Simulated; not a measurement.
# Relaxation around C on the Ga site in GaP

C on the Ga site in GaP, a crystal with space group F4̄3m: neutral, in a supercell of 54 atoms whose total spin moment was set to 1 μB. The atoms were relaxed with r²SCAN.

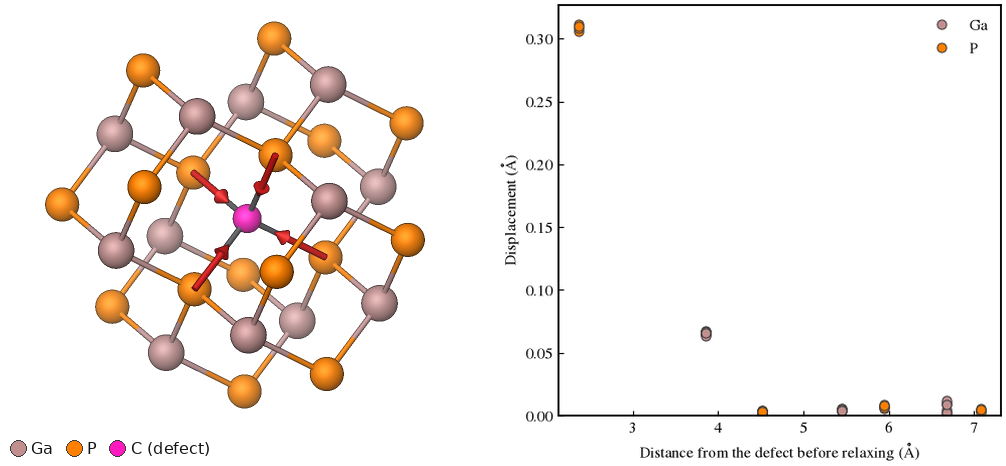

Left: the surroundings of the defect before relaxing, with arrows 5 times as long as the displacements. Right: how far each other atom moves.

The nearest neighbours of the C atom are four P. Their distance from it shrinks from 2.36 to 2.05 Å on average. The largest displacement of another atom is 0.31 Å; beyond 5.8 Å, half the shortest distance between a defect and its periodic image, no atom moves by more than 0.02 Å.

Measured cost: 20 min on 4 threads of Arm Neoverse V2, shared host (relaxation of atoms, r2SCAN, spin-polarised, Ga26P27C, 54 atoms, k-mesh 2×2×2, cutoff 500 eV).
